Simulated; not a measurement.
**Be3N2 (P6_3/mmc): V_Be (site 1), q = +1**

One charge state (+1) of a vacancy in Be3N2 (P6_3/mmc), run in a cell of 120 host atoms with 1 Be taken out.

Main program and level: unnamed code; plane-wave PAW DFT, PBEsol and r2SCAN; relaxation and single points of a defect supercell at fixed charge in a uniform background.

**1. The starting structure**

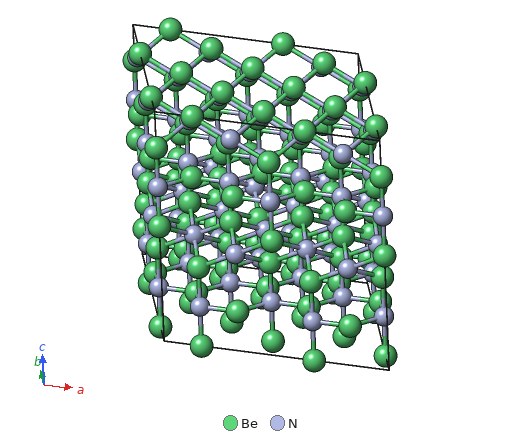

The starting structure, seen slightly off an axis (beryllium green, nitrogen light blue). Some periodic images of atoms are drawn too.

The cell holds 119 atoms: 71 Be and 48 N. Its edges and angles: a = 9.829 Å, b = 9.829 Å, c = 9.710 Å, α = 90.0°, β = 90.0°, γ = 120.0°. It derives from Be3N2 (space group P6_3/mmc). Nearest the centre at fractional (0.500, 0.667, 0.578): N117 at 1.67 Å, N111 at 1.81 Å, N54 at 1.81 Å, N112 at 1.81 Å, Be100 at 2.23 Å, Be42 at 2.23 Å, Be99 at 2.23 Å, Be105 at 2.34 Å. The cell carries charge +1.

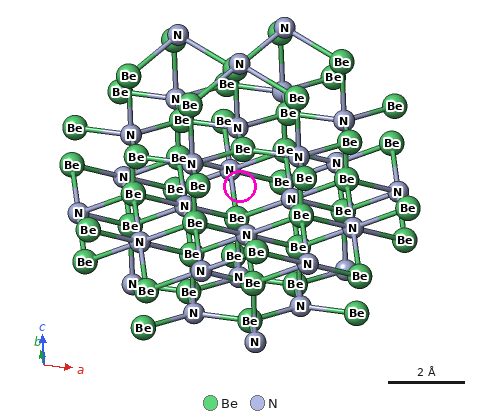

The atoms within 5 Å of the centre. A ring marks the centre wherever it is empty.

Known beforehand: the electronic dielectric constant, (4.54, 4.54, 5.47), and the static one, (11.71, 11.71, 32.82), from a response run on this crystal (DFPT, PBEsol) at that run's own cell.

The cell's shortest repeat is 9.7 Å.

The total moment is held at 1 μB.

**2. Geometry, PBEsol**

Random displacements of about 0.05 Å break the site symmetry at the start, so that the relaxation can reach a distorted minimum if there is one. Forces are taken at one point at (¼, ¼, ¼). The cell holds 1 electron fewer than the neutral one, with a uniform background that keeps it neutral on the whole. The electron count is odd, so at least one spin is unpaired; this run locks the moment at 1 μB.

Input file qp1_M1.relax/input.yaml:

```yaml
crystal:
  lattice:
    - [4.25594168, 2.45716908, 0.0]
    - [-4.25594168, 2.45716908, 0.0]
    - [0.0, 0.0, 9.71005664]
  atoms:
    - { symbol: Be, position: [0.0, 0.66666667, 0.07824696] }
    - { symbol: Be, position: [0.33333333, 0.33333333, 0.07824696] }
    - { symbol: Be, position: [0.66666667, 0.0, 0.07824696] }
    - { symbol: Be, position: [0.0, 0.33333333, 0.57824696] }
    - { symbol: Be, position: [0.33333333, 0.0, 0.57824696] }
    - { symbol: Be, position: [0.66666667, 0.66666667, 0.57824696] }
    - { symbol: Be, position: [0.0, 0.33333333, 0.92175304] }
    - { symbol: Be, position: [0.33333333, 0.0, 0.92175304] }
    - { symbol: Be, position: [0.66666667, 0.66666667, 0.92175304] }
    - { symbol: Be, position: [0.0, 0.66666667, 0.42175304] }
    - { symbol: Be, position: [0.33333333, 0.33333333, 0.42175304] }
    - { symbol: Be, position: [0.66666667, 0.0, 0.42175304] }
    - { symbol: Be, position: [0.0, 0.0, 0.25] }
    - { symbol: Be, position: [0.33333333, 0.66666667, 0.25] }
    - { symbol: Be, position: [0.66666667, 0.33333333, 0.25] }
    - { symbol: Be, position: [0.0, 0.0, 0.75] }
    - { symbol: Be, position: [0.33333333, 0.66666667, 0.75] }
    - { symbol: Be, position: [0.66666667, 0.33333333, 0.75] }
    - { symbol: "N", position: [0.0, 0.0, 0.0] }
    - { symbol: "N", position: [0.33333333, 0.66666667, 0.0] }
    - { symbol: "N", position: [0.66666667, 0.33333333, 0.0] }
    - { symbol: "N", position: [0.0, 0.0, 0.5] }
    - { symbol: "N", position: [0.33333333, 0.66666667, 0.5] }
    - { symbol: "N", position: [0.66666667, 0.33333333, 0.5] }
    - { symbol: "N", position: [0.0, 0.66666667, 0.25] }
    - { symbol: "N", position: [0.33333333, 0.33333333, 0.25] }
    - { symbol: "N", position: [0.66666667, 0.0, 0.25] }
    - { symbol: "N", position: [0.0, 0.33333333, 0.75] }
    - { symbol: "N", position: [0.33333333, 0.0, 0.75] }
    - { symbol: "N", position: [0.66666667, 0.66666667, 0.75] }
  supercell: [2, 2, 1]
  defects: [{ vacancy: 93 }]
total_charge: 1
basis:
  ecutwfc: 420
  xc_grid: 2
hamiltonian:
  xc: pbesol
kpoints:
  mp_grid: { grid: [1, 1, 1], shift: [0.25, 0.25, 0.25] }
magnetization:
  spin_polarized: true
  initial_magnetization: 1
  spin_locking: { lock_magnetization: hard }
scf:
  occupations: { method: fixed }
  max_iter: 60
output:
  forces: true
  charged_corrections:
    epsilon: [4.54, 4.54, 5.47]
    static_epsilon: [11.71, 11.71, 32.82]
relax:
  f_tol: 0.02
  max_steps: 80
  random_displacement: { amplitude: 0.05, seed: 6054 }
checkpoint:
  write: "../qp1_M1.relax.run"
  compress: false
  write_wavefunctions: true
  write_every: 100000
```

The run is started by

```bash
dft run input.yaml --threads 4 --pin off --max-ram 7536MiB --backend cpu --events-out ev --progress --plain --runs-dir out
```

Numbers of over 12 decimals in the logs are rounded to 6 here.

Log:

```text
[... repeated set-up lines and file paths are left out, and long positions are rounded to six places ...]
Engine: dft, aarch64-unknown-linux-gnu
Pseudopotentials: kind: paw
Pseudopotential: Be, paw, valence charge 2, recommended cutoff 420 eV (normal), Be.paw
Pseudopotential: N, paw, valence charge 5, recommended cutoff 420 eV (normal), N.paw
Functional definition: PBEsol
  exchange = pbesol_x
  correlation = pbesol_c
Crystal: 119 atoms, lattice volume = 812.349 Å³
Basis set: ecut = 420 eV, 15933 PW (Γ), exchange–correlation on 144×144×144 points (8 copies of the dense FFT grid, shifted against one another)
Bands: 310, of which v1, the nominal top of the filled ones, is band 191 counted from 1 (190 counted from 0)
Symmetry: 1 space group operations
k-points: 1
Non-local potential: Be, projectors of the file, l = 0: 2, l = 1: 2, l = 2: 1
Non-local potential: N, projectors of the file, l = 0: 2, l = 1: 2, l = 2: 1
PAW form: soft (Blöchl's): semilocal exchange-correlation on the pseudo side does not see the compensation charge
PAW frozen core: Be, regenerated for the run's functional, and the local potential with it (the file was generated under x = pbe(κ = 0.804, μ = 0.219515), c = pbe(β = 0.066725))
PAW frozen core: N, regenerated for the run's functional, and the local potential with it (the file was generated under x = pbe(κ = 0.804, μ = 0.219515), c = pbe(β = 0.066725))
PAW one-centre angular grid: Be, 110 points (default); XC on 64 Gauss nodes
PAW one-centre angular grid: N, 110 points (default); XC on 64 Gauss nodes
Initial density: superposition of atomic densities (chi_scale 0.1, normalization cell, long waves kept (reshape's long-wave potential 0.14 eV rms))
Starting moments: Σ|m| = 1 μB on 119 of 119 sites
Initial wavefunctions: pseudopotential atomic-orbital guess
Functional: x = pbesol(κ = 0.804, μ = 0.123457), c = pbesol(β = 0.046)
SCF iter   1: F=—  HF=-24757.920800 eV  |F-HF|=—  |Δ(HF+E_count)|=         —  Δρ=6.24e-2 (↑6.19e-2 ↓6.24e-2)  dr2=1.48e2  dr2_m=2.30e-1  M=1.000 μB ∫|m|=1.002 μB  β_m=0.30  ethr=3.10e-3  ⟨swp⟩=6.0  Hψ=2556  notcnv=0  defer=230
preconditioner: auto → Resta (q_TF=auto, 2.405 Å⁻¹)  ε∞=3.4  [insulator: Δε(μ)=0.114 eV  Ē_g=16.304 eV  n_scr=198 (ndim 8)  ℏωp=25.4 eV  f_vac=0.000  ε∞_Penn≈3.4]
spin=Collinear: Resta preconditioning applied to the charge; magnetization (m = ρ↑ − ρ↓) channel mixes plain (no charge-response kernel on spin).
SCF iter   2: F=—  HF=-24725.861686 eV  |F-HF|=—  |Δ(HF+E_count)|=    3.21e1  Δρ=3.39e-2 (↑3.37e-2 ↓3.39e-2)  dr2=4.51e1  dr2_m=7.24e-2  M=1.000 μB ∫|m|=1.036 μB  β_m=0.41  ethr=3.10e-3  ⟨swp⟩=3.0  Hψ=1019  notcnv=0  defer=233
SCF iter   3: F=—  HF=-24720.131615 eV  |F-HF|=—  |Δ(HF+E_count)|=    5.73e0  Δρ=2.96e-2 (↑2.50e-2 ↓2.96e-2)  dr2=3.63e1  dr2_m=1.65e-1  M=1.000 μB ∫|m|=1.061 μB  β_m=0.36  ethr=3.10e-3  ⟨swp⟩=3.0  Hψ=1025  notcnv=0  defer=234
SCF iter   4: F=—  HF=-24716.183356 eV  |F-HF|=—  |Δ(HF+E_count)|=    3.95e0  Δρ=1.59e-2 (↑1.43e-2 ↓1.59e-2)  dr2=8.80e0  dr2_m=4.86e-2  M=1.000 μB ∫|m|=1.065 μB  β_m=0.50  ethr=3.10e-3  ⟨swp⟩=2.5  Hψ=690  notcnv=0  defer=233
SCF iter   5: F=—  HF=-24715.528210 eV  |F-HF|=—  |Δ(HF+E_count)|=   6.55e-1  Δρ=1.46e-2 (↑1.08e-2 ↓1.46e-2)  dr2=6.49e0  dr2_m=1.33e-1  M=1.000 μB ∫|m|=1.079 μB  β_m=0.46  ethr=2.31e-3  ⟨swp⟩=2.0  Hψ=929  notcnv=0  defer=233
SCF iter   6: F=—  HF=-24715.111523 eV  |F-HF|=—  |Δ(HF+E_count)|=   4.17e-1  Δρ=8.07e-3 (↑6.48e-3 ↓8.07e-3)  dr2=2.89e0  dr2_m=3.31e-2  M=1.000 μB ∫|m|=1.159 μB  β_m=0.43  ethr=1.70e-3  ⟨swp⟩=2.0  Hψ=539  notcnv=0  defer=233
SCF iter   7: F=—  HF=-24715.011637 eV  |F-HF|=—  |Δ(HF+E_count)|=   9.99e-2  Δρ=7.80e-3 (↑2.90e-3 ↓7.80e-3)  dr2=1.15e0  dr2_m=9.12e-2  M=1.000 μB ∫|m|=1.291 μB  β_m=0.35  ethr=7.58e-4  ⟨swp⟩=2.0  Hψ=681  notcnv=0  defer=235
SCF iter   8: F=—  HF=-24714.956687 eV  |F-HF|=—  |Δ(HF+E_count)|=   5.50e-2  Δρ=2.82e-3 (↑2.82e-3 ↓2.27e-3)  dr2=1.35e-1  dr2_m=2.65e-2  M=1.000 μB ∫|m|=1.198 μB  β_m=0.42  ethr=3.02e-4  ⟨swp⟩=2.0  Hψ=520  notcnv=0  defer=235
SCF iter   9: F=—  HF=-24714.963642 eV  |F-HF|=—  |Δ(HF+E_count)|=   6.95e-3  Δρ=2.04e-3 (↑1.74e-3 ↓2.04e-3)  dr2=2.41e-2  dr2_m=2.05e-2  M=1.000 μB ∫|m|=1.364 μB  β_m=0.71  ethr=3.55e-5  ⟨swp⟩=2.0  Hψ=538  notcnv=0  defer=235
SCF iter  10: F=—  HF=-24714.984876 eV  |F-HF|=—  |Δ(HF+E_count)|=   2.12e-2  Δρ=1.32e-3 (↑9.61e-4 ↓1.32e-3)  dr2=2.26e-2  dr2_m=6.50e-3  M=1.000 μB ∫|m|=1.476 μB  β_m=0.78  ethr=6.32e-6  ⟨swp⟩=3.0  Hψ=723  notcnv=0  defer=235
SCF iter  11: F=—  HF=-24714.991928 eV  |F-HF|=—  |Δ(HF+E_count)|=   7.05e-3  Δρ=1.33e-3 (↑1.33e-3 ↓9.47e-4)  dr2=3.63e-2  dr2_m=5.24e-3  M=1.000 μB ∫|m|=1.704 μB  β_m=0.84  ethr=5.92e-6  ⟨swp⟩=3.0  Hψ=746  notcnv=0  defer=235
SCF iter  12: F=—  HF=-24714.995652 eV  |F-HF|=—  |Δ(HF+E_count)|=   3.72e-3  Δρ=1.47e-3 (↑6.02e-4 ↓1.47e-3)  dr2=4.99e-2  dr2_m=3.28e-3  M=1.000 μB ∫|m|=1.661 μB  β_m=0.66  ethr=5.92e-6  ⟨swp⟩=2.5  Hψ=706  notcnv=0  defer=235
SCF iter  13: F=—  HF=-24714.993749 eV  |F-HF|=—  |Δ(HF+E_count)|=   1.90e-3  Δρ=1.26e-3 (↑4.80e-4 ↓1.26e-3)  dr2=2.22e-2  dr2_m=3.91e-3  M=1.000 μB ∫|m|=1.787 μB  β_m=0.60  ethr=5.92e-6  ⟨swp⟩=2.5  Hψ=812  notcnv=0  defer=235
SCF iter  14: F=—  HF=-24714.995246 eV  |F-HF|=—  |Δ(HF+E_count)|=   1.50e-3  Δρ=7.97e-4 (↑7.97e-4 ↓7.16e-4)  dr2=9.68e-3  dr2_m=3.04e-3  M=1.000 μB ∫|m|=1.838 μB  β_m=0.17  ethr=5.83e-6  ⟨swp⟩=2.0  Hψ=683  notcnv=0  defer=233
SCF iter  15: F=—  HF=-24714.996035 eV  |F-HF|=—  |Δ(HF+E_count)|=   7.89e-4  Δρ=6.33e-4 (↑6.33e-4 ↓4.88e-4)  dr2=3.34e-3  dr2_m=1.89e-3  M=1.000 μB ∫|m|=1.883 μB  β_m=0.57  ethr=2.54e-6  ⟨swp⟩=2.0  Hψ=797  notcnv=0  defer=233
SCF iter  16: F=—  HF=-24714.998398 eV  |F-HF|=—  |Δ(HF+E_count)|=   2.36e-3  Δρ=2.60e-4 (↑1.91e-4 ↓2.60e-4)  dr2=9.71e-4  dr2_m=2.00e-4  M=1.000 μB ∫|m|=2.027 μB  β_m=0.64  ethr=8.78e-7  ⟨swp⟩=3.0  Hψ=782  notcnv=0  defer=235
SCF iter  17: F=—  HF=-24714.998456 eV  |F-HF|=—  |Δ(HF+E_count)|=   5.80e-5  Δρ=3.46e-4 (↑1.83e-4 ↓3.46e-4)  dr2=1.65e-3  dr2_m=3.43e-4  M=1.000 μB ∫|m|=2.021 μB  β_m=0.63  ethr=2.55e-7  ⟨swp⟩=2.0  Hψ=762  notcnv=0  defer=235
SCF iter  18: F=—  HF=-24714.998480 eV  |F-HF|=—  |Δ(HF+E_count)|=   2.43e-5  Δρ=1.22e-4 (↑9.62e-5 ↓1.22e-4)  dr2=3.00e-4  dr2_m=4.89e-5  M=1.000 μB ∫|m|=2.030 μB  β_m=0.64  ethr=2.55e-7  ⟨swp⟩=2.0  Hψ=699  notcnv=0  defer=235
SCF iter  19: F=—  HF=-24714.998494 eV  |F-HF|=—  |Δ(HF+E_count)|=   1.44e-5  Δρ=8.85e-5 (↑4.16e-5 ↓8.85e-5)  dr2=1.48e-4  dr2_m=1.47e-5  M=1.000 μB ∫|m|=2.030 μB  β_m=0.58  ethr=7.87e-8  ⟨swp⟩=2.0  Hψ=682  notcnv=0  defer=235
[...]
relax step   7: F+E_penalty+E_count = -24718.87660984 eV  Δ(F+E_penalty+E_count) = -7.830e-2 eV  max|allowed force component| = 4.051e-1 eV/Å  Δτ_max = 0.0650 Å  (10 SCF iters, dr2 threshold 1.00e-4 eV, accepted)
relax step   8: F+E_penalty+E_count = -24718.87672649 eV  Δ(F+E_penalty+E_count) = -1.167e-4 eV  max|allowed force component| = 2.614e-1 eV/Å  Δτ_max = 0.0656 Å  (10 SCF iters, dr2 threshold 2.53e-5 eV, accepted)
relax step   9: F+E_penalty+E_count = -24718.90524563 eV  Δ(F+E_penalty+E_count) = -2.852e-2 eV  max|allowed force component| = 1.007e-1 eV/Å  Δτ_max = 0.0399 Å  (9 SCF iters, dr2 threshold 1.06e-5 eV, accepted)
relax step  10: F+E_penalty+E_count = -24718.90559708 eV  Δ(F+E_penalty+E_count) = -3.514e-4 eV  max|allowed force component| = 1.126e-1 eV/Å  Δτ_max = 0.0128 Å  (8 SCF iters, dr2 threshold 1.50e-6 eV, accepted)
relax step  11: F+E_penalty+E_count = -24718.90746164 eV  Δ(F+E_penalty+E_count) = -1.865e-3 eV  max|allowed force component| = 1.278e-1 eV/Å  Δτ_max = 0.0115 Å  (8 SCF iters, dr2 threshold 1.88e-6 eV, accepted)
relax step  12: F+E_penalty+E_count = -24718.90855599 eV  Δ(F+E_penalty+E_count) = -1.094e-3 eV  max|allowed force component| = 1.098e-2 eV/Å  Δτ_max = 0.0083 Å  (6 SCF iters, dr2 threshold 1.63e-5 eV, accepted)
iter 1 solved again at ethr=2.87e-10 eV; its pass at ethr=3.10e-3 eV (dr2=1.09e-6 eV) is discarded
SCF iter   1: F=—  HF=-24718.908557 eV  |F-HF|=—  |Δ(HF+E_count)|=         —  Δρ=6.44e-6 (↑5.62e-6 ↓6.44e-6)  dr2=1.09e-6  dr2_m=6.35e-8  M=1.000 μB ∫|m|=1.253 μB  β_m=0.30  ethr=2.87e-10  ⟨swp⟩=1.0  Hψ=1400  notcnv=0  defer=230
SCF iter   2: F=—  HF=-24718.908557 eV  |F-HF|=—  |Δ(HF+E_count)|=   9.89e-8  Δρ=3.87e-6 (↑3.51e-6 ↓3.87e-6)  dr2=2.09e-7  dr2_m=3.27e-8  M=1.000 μB ∫|m|=1.253 μB  β_m=0.38  ethr=2.87e-10  ⟨swp⟩=2.0  Hψ=676  notcnv=0  defer=230
iter 3 did not close the SCF: its close was put off for a magnetic moment that had not settled (scf_convergence_deferred on its scf_iter line)
SCF iter   3: F=-24718.908557 eV  HF=-24718.908557 eV  |F-HF|=6.56e-9  |Δ(HF+E_count)|=   3.22e-9  Δρ=2.50e-6 (↑2.25e-6 ↓2.50e-6)  dr2=8.60e-8  dr2_m=1.55e-8  M=1.000 μB ∫|m|=1.253 μB  β_m=0.65  ethr=2.62e-11  ⟨swp⟩=3.0  Hψ=1296  notcnv=0
iter 4 did not close the SCF: its close was put off for a magnetic moment that had not settled (scf_convergence_deferred on its scf_iter line)
SCF iter   4: F=-24718.908557 eV  HF=-24718.908557 eV  |F-HF|=3.05e-8  |Δ(HF+E_count)|=   1.18e-8  Δρ=9.02e-7 (↑6.16e-7 ↓9.02e-7)  dr2=3.41e-8  dr2_m=7.36e-10  M=1.000 μB ∫|m|=1.253 μB  β_m=0.56  ethr=2.26e-11  ⟨swp⟩=1.0  Hψ=1339  notcnv=0
SCF iter   5: F=-24718.908557 eV  HF=-24718.908557 eV  |F-HF|=1.71e-8  |Δ(HF+E_count)|=   1.57e-9  Δρ=5.42e-7 (↑4.96e-7 ↓5.42e-7)  dr2=1.86e-8  dr2_m=2.79e-10  M=1.000 μB ∫|m|=1.253 μB  ethr=8.95e-12  ⟨swp⟩=1.0  Hψ=1305  notcnv=0
SCF 13 converged in 5 iterations: F = -24718.908557 eV  dr2 = 1.86e-8
relax step  13: F+E_penalty+E_count = -24718.90855662 eV  Δ(F+E_penalty+E_count) = -6.301e-7 eV  max|allowed force component| = 1.080e-2 eV/Å  Δτ_max = 0.0000 Å  (5 SCF iters, accepted)
NSCF: frozen V_eff on 1 k-points
the band table was solved once a step of the walk had ended and its energy, with any forces and stress, was formed, with the checks that follow a solve (3339 applications of the Hamiltonian). They found nothing against the state; [...]
SCF converged after 5 iterations
Magnetization: 1.0000 μB (191.0000 up, 190.0000 down)
Absolute magnetization: 1.2565 μB (∫|ρ↑−ρ↓|, with the PAW one-centre terms)
Spin contamination: 0.0349 ħ² per cell (⟨S²⟩ above its minimum at these occupations)
Per-site moments (μB) at R_I (Å): [(0.000257459, 0.689150), (0.000258285, 0.689095), (0.000172403, 0.689278), [... 116 left out ...]
Free energy (F): -24718.908557 eV
Harris-Foulkes:  -24718.908557 eV  (|F-HF|=1.71e-8)
Internal energy: -24718.908557 eV  (E = F + TS)
E sigma→0 (E₀):  -24718.908557 eV
Fermi energy:    7.348220 (↑ 7.335709, ↓ 7.348220) eV
--- Per-component energies (eV) ---
  E_band       = 619.019065
  E_kinetic    = 7907.002845
  E_local      = -9737.227961  (includes V_loc(G=0)·N_el)
  E_nonlocal   = 2513.369536
  E_hartree    = 3080.563246
  E_xc         = -4298.147382
  E_vxc        = -5189.591501  (∫ρ·V_xc dr)
  E_paw        = -9959.592773  (= ΣΔE_a)
  E_vpaw       = -1035.665409  (= ΣTr[D̂ρ^β])
  E_aug_tail   = 0.004614  (compensation charges beyond the density's cutoff)
  E_ewald      = -14226.906149
  E_core_change = 2.025468  (= ΣΔE_core)
  E_smearing   = -0.000000  (= −TS)
  E_closure    = -0.000000  (closes the sum)
  E_deformation_potential = 18.516687  (in the stress; not in F)
  Σ components = -24718.908557   (vs F -24718.908557, Δ=0.00e0)
--- Forces (eV/Å), atoms counted from 1 ---
  atom   1  Be    -0.00167837    -0.00272360     0.00281454
  atom   2  Be     0.00241177    -0.00332473     0.00195324
  [... 39 atoms left out ...]
  atom  42  Be     0.00012891     0.00039426    -0.00241937
  [... 5 atoms left out ...]
  atom  48  Be     0.00322977    -0.00642282    -0.00658513
  [... 5 atoms left out ...]
  atom  54  N      0.00320510     0.00099932     0.00113051
  [... 44 atoms left out ...]
  atom  99  Be    -0.00224727    -0.00124100    -0.00822781
  atom 100  Be     0.00245723    -0.00071827    -0.00653573
  [... 4 atoms left out ...]
  atom 105  Be    -0.00035639    -0.00526101    -0.00154278
  atom 106  Be    -0.00042250     0.00268978     0.00731120
  [... 4 atoms left out ...]
  atom 111  N     -0.00333324    -0.00081052    -0.00174394
  atom 112  N     -0.00174940    -0.00109822    -0.00525362
  [... 4 atoms left out ...]
  atom 117  N     -0.00255010     0.00267635    -0.00879670
  [... 2 atoms left out ...]
  max |Σ_I F_I| component: 1.59e-5 eV/Å
--- Charged-cell corrections in eV (Makov–Payne, q = +1.000 e, ε = [11.710, 11.710, 32.820]) ---
  F (periodic)     = -24718.908557  (uncorrected; the corrections below are reported, never added to it)
  E_corr1          = +0.124288  (monopole, q²α_M/2ε̄L, of the cell on which ε is isotropic)
  F Makov-Payne    = -24718.784269  (F + E_corr1; no measured alignment; for a localised charge, not one spread in a band: unchecked)
  no potential alignment in this run, which stands beside a crystal: run the host's input off dft write-host-input, and read the two finished runs by dft place-levels (neither reads a slab, a wire or a sheet, whose cell leaves a vacuum)
--- Band table (eV) ---
  k-point 0 ↑: bands = ["-8.3174", "-8.0661", "-8.0165", "-7.9306", [... 302 left out ...] "19.3302", "19.4340", "19.4536", "19.5263"]
  k-point 0 ↓: bands = ["-8.3062", "-8.0580", "-8.0021", "-7.9189", [... 302 left out ...] "19.3381", "19.4447", "19.4592", "19.5374"]
--- Relaxed structure (13 steps of the walk, 13 accepted, 0 SCFs on fresh bases) ---
  F+E_penalty+E_count = -24718.90855662 eV   max|allowed force component| = 1.080e-2 eV/Å
  atoms:
    - { symbol: Be, position: [0.005949, 0.337062, 0.077441] }
    - { symbol: Be, position: [0.170248, 0.172968, 0.077444] }
    [... 39 atoms left out ...]
    - { symbol: Be, position: [0.348771, 0.515656, 0.433424] }
    [... 5 atoms left out ...]
    - { symbol: Be, position: [0.341931, 0.669321, 0.705784] }
    [... 5 atoms left out ...]
    - { symbol: N, position: [0.324493, 0.668046, 0.508008] }
    [... 44 atoms left out ...]
    - { symbol: Be, position: [0.499531, 0.817096, 0.432940] }
    - { symbol: Be, position: [0.650082, 0.666402, 0.432875] }
    [... 4 atoms left out ...]
    - { symbol: Be, position: [0.502358, 0.508888, 0.705556] }
    - { symbol: Be, position: [0.656211, 0.823152, 0.699654] }
    [... 4 atoms left out ...]
    - { symbol: N, position: [0.501130, 0.491459, 0.508143] }
    - { symbol: N, position: [0.675904, 0.842826, 0.508871] }
    [... 4 atoms left out ...]
    - { symbol: N, position: [0.497802, 0.664701, 0.762807] }
    [... 2 atoms left out ...]
```

Elapsed: 9.5 min, on 4 threads of Arm Neoverse V1, shared host; peak memory 2.9 GiB; 37 min of CPU time.

(Part 1 of 2 ends here.)

[Logs are printed without paths, hosts, clocks, repeated set-up lines and the standing remarks that a program may print on its own settings, such as how far it seeks lower states.]

[Hosts, paths, dates, database ids (printed as entryN), source tags and the programs' standing remarks are cut or masked in the printed files.]

[A defect's name tells the site on which it was built; relaxed atoms can leave that site.]

[For some hosts the program warned that the k-mesh of the response run may be too coarse for force constants and the static dielectric constant; such warnings are not shown here.]
